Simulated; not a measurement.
# Run report: Ti₃O, single-point calculation

The run: single-point calculation of Ti₃O (slab, 4 atoms in the cell). Method and program: DFT, PBE, plane waves, PAW, PAW set soft_1, no spin polarisation.

The structure derives from an entry of the Crystallography Open Database. Figures and captions count atoms from 1; the log counts them from 0 in places.

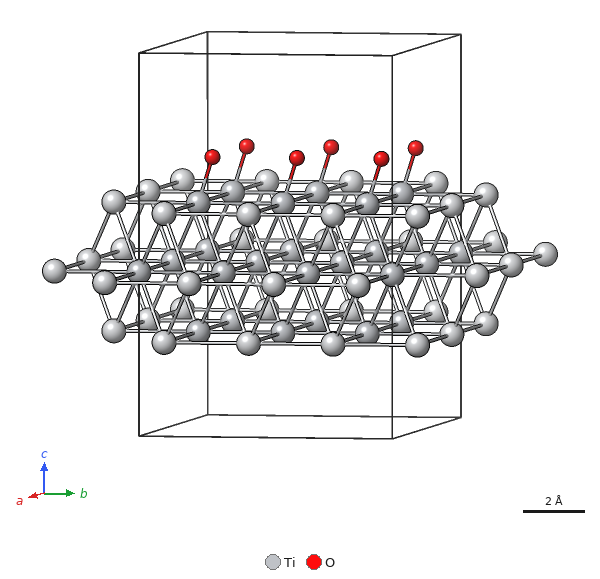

*The input geometry (ball-and-stick view of the 2 × 3 repeat of the cell, with the vacuum cut short, seen slightly off an axis; neighbours outside the cell are drawn fainter).*

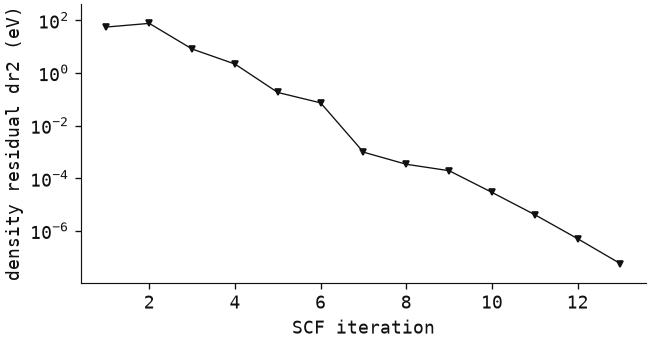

*Convergence of the self-consistent field: density residual dr2 against the SCF iteration.*

The residual falls almost steadily, with no more than small rises.

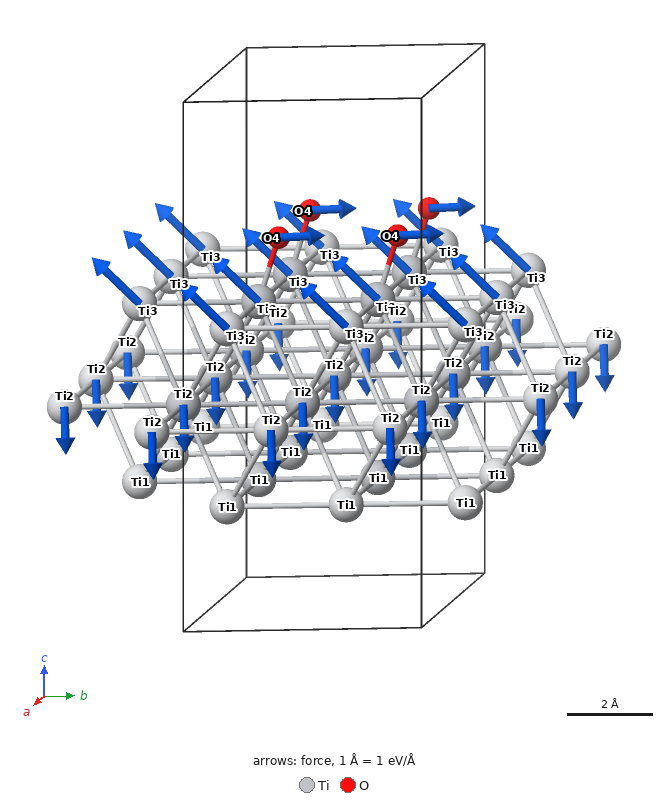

*Forces on the atoms as blue arrows (ball-and-stick view of the 2 × 2 repeat of the cell, with the vacuum cut short, seen slightly off an axis; neighbours outside the cell are drawn fainter; atoms are numbered from 1 in the order of the input); the smallest are left out.*

The largest act on Ti3 (1.61 eV/Å); Ti2 (1.14 eV/Å); O4 (1.13 eV/Å). The geometry is not a stationary point of this energy.

The input that produced these results follows, with the program's output.

Input file:
```yaml
crystal:
  lattice:
    - [2.8192036113, 0.0, 0.0]
    - [-0.9397345371, 2.6579706548, 0.0]
    - [0.0, 0.0, 19.8263798066]
  atoms:
    - { symbol: Ti, position: [0.5, 0.5, 0.2017514059] }
    - { symbol: Ti, position: [0.0, 0.0, 0.3111715142] }
    - { symbol: Ti, position: [0.5, 0.5, 0.419964708] }
    - { symbol: O, position: [0.5, 0.6666666667, 0.497949838] }
kpoints:
  mp_grid: { grid: [10, 10, 1] }
hamiltonian:
  xc: pbe
  pseudopotentials: { kind: paw, paw: { folder: soft_1 } }
scf:
  occupations: { method: gaussian, width: 0.1 }
  mixing: { algorithm: anderson, beta: 0.7 }
output:
  forces: true
  eigenvalues: true
efield:
  axis: 3
  dipole_correction: true
  ramp_width: 0.04
```

Launched with:
```bash
dft run input.yaml --threads 1 --pin off --max-ram 3072MiB --backend cpu --events-out ev --progress --plain --runs-dir out
```

The program's output:
```
Engine: dft, aarch64-unknown-linux-gnu
Pseudopotentials: kind: paw
Pseudopotential: Ti, paw, valence charge 12, recommended cutoff 420 eV (normal), [file]
Pseudopotential: O, paw, valence charge 6, recommended cutoff 420 eV (normal), [file]
Functional definition: PBE
  parameter kappa = 0.804
  parameter beta = 0.06672455060314922
  exchange = pbe_x(kappa = kappa, mu = beta*pi^2/3)
  correlation = pbe_c(beta = beta)
Crystal: 4 atoms, lattice volume = 148.566 Å³
Basis set: ecut = 420 eV, 2913 PW (Γ), exchange–correlation on 40×40×270 points (8 copies of the dense FFT grid, shifted against one another)
Bands: 26, of which v1, the nominal top of the filled ones, is band 21 counted from 1 (20 counted from 0)
Symmetry: 1 space group operations
Space group: P1 (ITA 1), of the structure as read, at distance tolerance 5.3e-5 Å
k-points: 52 of 100 (time reversal used)
Non-local potential: Ti, projectors of the file, l = 0: 3, l = 1: 2, l = 2: 3, l = 3: 1
Non-local potential: O, projectors of the file, l = 0: 2, l = 1: 2, l = 2: 1
PAW form: soft (Blöchl's): semilocal exchange-correlation on the pseudo side does not see the compensation charge
PAW one-centre angular grid: Ti, 590 points (default); XC on 64 Gauss nodes
PAW one-centre angular grid: O, 110 points (default); XC on 64 Gauss nodes
Initial density: superposition of atomic densities (neutral atoms: chi_scale 0, normalization atom)
Initial wavefunctions: pseudopotential atomic-orbital guess
Functional: x = pbe(κ = 0.804, μ = 0.2195149727645171), c = pbe(β = 0.06672455060314922)
SCF iter   1: F=—  HF=-8068.773453 eV  |F-HF|=—  |Δ(HF+E_count)|=         —  Δρ=8.73e-2  dr2=5.59e1  ethr=3.10e-3  p=0.000 e·Å  D=2.99e-7 V/Å  ΔV_dip=-0.00 eV  dr2_dipole=1.97e1  V_vac-E_F(+/−)=8.70/8.70 eV  ⟨swp⟩=7.9  Hψ=6982  notcnv=0
efield: sawtooth ramp at fractional position 0.8299 (placed from the atoms, in the widest stretch of the axis that holds none; the zero of the levels goes with the place), width 0.0400; the density the first Hamiltonian is built on has a dipole p = 0.000 e·Å; the dipole correction subtracts the counter field D = 2.99e-7 V/Å, which shifts the + side's vacuum level by -0.00 eV against the − side's; the planar-averaged density in the ramp window peaks in size at 7.2e-7 e/Å³
preconditioner: auto → LDOS  [metal: Δε(μ)=0.030 eV  Ē_g=4.350 eV  σ=0.100 eV  W_gap=0.17  n_scr=12 (ndim 8)  ℏωp=12.2 eV  f_vac=0.527  D(μ)=3.58/eV (n_scr^D=12)  β=0.7 kept]
SCF iter   2: F=—  HF=-8068.251836 eV  |F-HF|=—  |Δ(HF+E_count)|=   5.22e-1  Δρ=1.13e-1  dr2=7.69e1  ethr=3.10e-3  p=-0.401 e·Å  D=-4.88e-1 V/Å  ΔV_dip=9.68 eV  dr2_dipole=4.09e1  V_vac-E_F(+/−)=9.89/0.21 eV  ⟨swp⟩=7.7  Hψ=5162  notcnv=0  defer=22  κ⁻¹=1.0e0(r=1)
SCF iter   3: F=—  HF=-8064.925477 eV  |F-HF|=—  |Δ(HF+E_count)|=    3.33e0  Δρ=2.30e-2  dr2=8.16e0  ethr=3.10e-3  p=-0.089 e·Å  D=-1.09e-1 V/Å  ΔV_dip=2.16 eV  dr2_dipole=4.03e0  V_vac-E_F(+/−)=8.05/5.89 eV  ⟨swp⟩=6.0  Hψ=4623  notcnv=0  defer=5  κ⁻¹=1.9e-2(r=2)
SCF iter   4: F=—  HF=-8064.781363 eV  |F-HF|=—  |Δ(HF+E_count)|=   1.44e-1  Δρ=1.93e-2  dr2=2.19e0  ethr=3.10e-3  p=-0.153 e·Å  D=-1.86e-1 V/Å  ΔV_dip=3.68 eV  dr2_dipole=1.03e-1  V_vac-E_F(+/−)=8.11/4.43 eV  ⟨swp⟩=3.2  Hψ=2255  notcnv=0  defer=4  κ⁻¹=5.2e-3(r=3)
SCF iter   5: F=—  HF=-8064.697969 eV  |F-HF|=—  |Δ(HF+E_count)|=   8.34e-2  Δρ=6.50e-3  dr2=1.82e-1  ethr=3.10e-3  p=-0.145 e·Å  D=-1.76e-1 V/Å  ΔV_dip=3.49 eV  dr2_dipole=6.95e-2  V_vac-E_F(+/−)=8.17/4.68 eV  ⟨swp⟩=2.2  Hψ=1705  notcnv=0  defer=2  κ⁻¹=4.6e-4(r=4)
SCF iter   6: F=—  HF=-8064.690444 eV  |F-HF|=—  |Δ(HF+E_count)|=   7.53e-3  Δρ=3.33e-3  dr2=7.32e-2  ethr=4.33e-4  p=-0.159 e·Å  D=-1.94e-1 V/Å  ΔV_dip=3.84 eV  dr2_dipole=3.98e-2  V_vac-E_F(+/−)=8.32/4.47 eV  ⟨swp⟩=2.0  Hψ=1807  notcnv=0  defer=2  κ⁻¹=4.7e-5(r=5)
SCF iter   7: F=—  HF=-8064.687472 eV  |F-HF|=—  |Δ(HF+E_count)|=   2.97e-3  Δρ=8.62e-4  dr2=9.79e-4  ethr=1.74e-4  p=-0.173 e·Å  D=-2.10e-1 V/Å  ΔV_dip=4.17 eV  dr2_dipole=5.56e-5  V_vac-E_F(+/−)=8.40/4.23 eV  ⟨swp⟩=1.8  Hψ=1788  notcnv=0  defer=1  κ⁻¹=4.8e-6(r=6)
SCF iter   8: F=—  HF=-8064.688067 eV  |F-HF|=—  |Δ(HF+E_count)|=   5.95e-4  Δρ=4.67e-4  dr2=3.39e-4  ethr=2.33e-6  p=-0.174 e·Å  D=-2.12e-1 V/Å  ΔV_dip=4.21 eV  dr2_dipole=5.76e-6  V_vac-E_F(+/−)=8.44/4.23 eV  ⟨swp⟩=2.4  Hψ=1923  notcnv=0  defer=1  κ⁻¹=1.6e-6(r=7)
SCF iter   9: F=—  HF=-8064.688379 eV  |F-HF|=—  |Δ(HF+E_count)|=   3.12e-4  Δρ=2.00e-4  dr2=1.93e-4  ethr=8.08e-7  p=-0.174 e·Å  D=-2.12e-1 V/Å  ΔV_dip=4.20 eV  dr2_dipole=1.21e-4  V_vac-E_F(+/−)=8.43/4.23 eV  ⟨swp⟩=2.0  Hψ=1779  notcnv=0  defer=1  κ⁻¹=3.0e-7(r=7)
SCF iter  10: F=—  HF=-8064.688422 eV  |F-HF|=—  |Δ(HF+E_count)|=   4.33e-5  Δρ=9.07e-5  dr2=2.89e-5  ethr=4.60e-7  p=-0.173 e·Å  D=-2.11e-1 V/Å  ΔV_dip=4.19 eV  dr2_dipole=3.20e-8  V_vac-E_F(+/−)=8.43/4.24 eV  ⟨swp⟩=1.7  Hψ=1476  notcnv=0  defer=1  κ⁻¹=9.7e-7(r=7)
SCF iter  11: F=—  HF=-8064.688431 eV  |F-HF|=—  |Δ(HF+E_count)|=   9.01e-6  Δρ=3.68e-5  dr2=4.11e-6  ethr=6.87e-8  p=-0.173 e·Å  D=-2.11e-1 V/Å  ΔV_dip=4.18 eV  dr2_dipole=1.39e-6  V_vac-E_F(+/−)=8.43/4.25 eV  ⟨swp⟩=2.0  Hψ=1824  notcnv=0  defer=1  κ⁻¹=1.2e-6(r=7)
SCF iter  12: F=—  HF=-8064.688436 eV  |F-HF|=—  |Δ(HF+E_count)|=   4.74e-6  Δρ=1.04e-5  dr2=5.02e-7  ethr=9.78e-9  p=-0.173 e·Å  D=-2.11e-1 V/Å  ΔV_dip=4.18 eV  dr2_dipole=7.45e-8  V_vac-E_F(+/−)=8.43/4.25 eV  ⟨swp⟩=2.3  Hψ=1770  notcnv=0  defer=1  κ⁻¹=2.6e-7(r=7)
SCF iter  13: F=-8064.688436 eV  HF=-8064.688436 eV  |F-HF|=1.62e-7  |Δ(HF+E_count)|=   2.52e-7  Δρ=6.05e-6  dr2=5.63e-8  ethr=2.38e-10  p=-0.173 e·Å  D=-2.11e-1 V/Å  ΔV_dip=4.18 eV  dr2_dipole=1.19e-8  V_vac-E_F(+/−)=8.43/4.25 eV  ⟨swp⟩=10.3  Hψ=7092  notcnv=0
SCF 1 converged in 13 iterations: F = -8064.688436 eV  dr2 = 5.63e-8
  greatest PAW one-centre occupation: 0.999 electrons in one spin orbital (limit 2), on the Ti atom at site 1 (counted from 0), in its partial waves of l = 0
SCF converged after 13 iterations
Stability not checked: this state was not tested for a lower state beside it, because the mixer in use, unlike msr1, does not test its closes by its own steps (another_mixer; see scf.mixing.algorithm and scf.lower_state_search)
Free energy (F): -8064.688436 eV
Harris-Foulkes:  -8064.688436 eV  (|F-HF|=1.62e-7)
Internal energy: -8064.648246 eV  (E = F + TS)
E sigma→0 (E₀):  -8064.668341 eV
Entropy (-TS):   -0.040190 eV (-10.048 meV/atom)
Fermi energy:    0.953314 eV
Dipole field:    D = -0.210875 V/Å  (p = -0.173134 e·Å, saw-weighted, corrected)
Work function:   Φ+ = 8.4288 eV   Φ− = 4.2478 eV
Levels:          The Fermi level and band energies are counted from a zero that moves with the ramp; work functions are not
--- Per-component energies (eV) ---
  E_band       = -946.331945
  E_kinetic    = 1015.177669
  E_local      = -30802.147442  (includes V_loc(G=0)·N_el)
  E_nonlocal   = 236.796687
  E_hartree    = 14850.195607
  E_xc         = -419.388795
  E_vxc        = -526.705121  (∫ρ·V_xc dr)
  E_paw        = -3290.614193  (= ΣΔE_a)
  E_vpaw       = -567.726945  (= ΣTr[D̂ρ^β])
  E_aug_tail   = 0.000502  (compensation charges beyond the density's cutoff)
  E_efield     = 0.018255  (sawtooth field / dipole correction)
  E_vefield    = -2.101492  (∫n·V_field dr)
  E_ewald      = 10345.313463
  E_smearing   = -0.040190  (= −TS)
  E_closure    = -0.000000  (closes the sum)
  Σ components = -8064.688436   (vs F -8064.688436, Δ=0.00e0)
--- Forces (eV/Å), atoms counted from 1 ---
  atom   1  Ti    -0.02917255    -0.01937299    -0.02094712
  atom   2  Ti     0.18436294     0.08911280    -1.12151091
  atom   3  Ti     0.37039730    -1.07520435     1.14272479
  atom   4  O     -0.52559113     1.00546811    -0.00024900
  max |Σ_I F_I| component: 1.78e-5 eV/Å
--- Band table (eV; the first three rows and the last of 52) ---
  k-point 0: bands = ["-55.6386", "-55.3370", "-55.1194", "-32.1125", "-31.8688", "-31.6922", "-31.5658", "-31.4302", "-31.4175", "-31.2241", "-31.2017", "-31.1222", "-15.6389", "-4.3288", "-2.7614", "-2.0847", "-1.4217", "-0.5928", "-0.1840", "0.6348", "0.9770", "1.3304", "2.0182", "2.0872", "2.3178", "3.1859"]
  k-point 1: bands = ["-55.6313", "-55.3300", "-55.1141", "-32.0968", "-31.8786", "-31.7164", "-31.5889", "-31.4746", "-31.4015", "-31.2530", "-31.2222", "-31.1384", "-15.5999", "-4.0861", "-2.5481", "-2.0386", "-1.3602", "-0.6556", "-0.2549", "0.6239", "0.9848", "1.3086", "1.8738", "2.0562", "2.2776", "3.0485"]
  k-point 2: bands = ["-55.6121", "-55.3116", "-55.1000", "-32.0583", "-31.9170", "-31.8026", "-31.6175", "-31.5487", "-31.4380", "-31.3151", "-31.2683", "-31.1550", "-15.4960", "-3.4198", "-2.1718", "-1.9642", "-1.2967", "-0.6571", "-0.2650", "0.5396", "0.9222", "1.2300", "1.4920", "1.9172", "2.4471", "3.1446"]
  k-point 51: bands = ["-55.5181", "-55.2178", "-55.0075", "-32.1667", "-31.9405", "-31.9312", "-31.8617", "-31.7645", "-31.6629", "-31.6390", "-31.4453", "-31.3677", "-14.9687", "-2.9759", "-1.8522", "-1.7083", "-1.0250", "-0.8458", "-0.5820", "-0.2106", "0.6676", "1.0087", "2.7080", "2.9345", "3.2833", "3.9891"]
```

Key numbers:

- outcome: converged
- electrons treated: 42
- free energy: −8064.6884 eV
- Fermi energy: 0.953 eV
- gap on the k-point mesh: none (metallic)
- largest force (length of the vector): 1.612 eV/Å
- hardware: 1 thread of Arm Neoverse V2, 24 GiB of memory available, shared host
- wall time: 29 s
- peak memory: 0.41 GiB

Remarks:

Settings chosen away from the usual ones: scf.mixing.algorithm set to anderson; scf.mixing.beta set to 0.7; basis.ecutwfc removed.
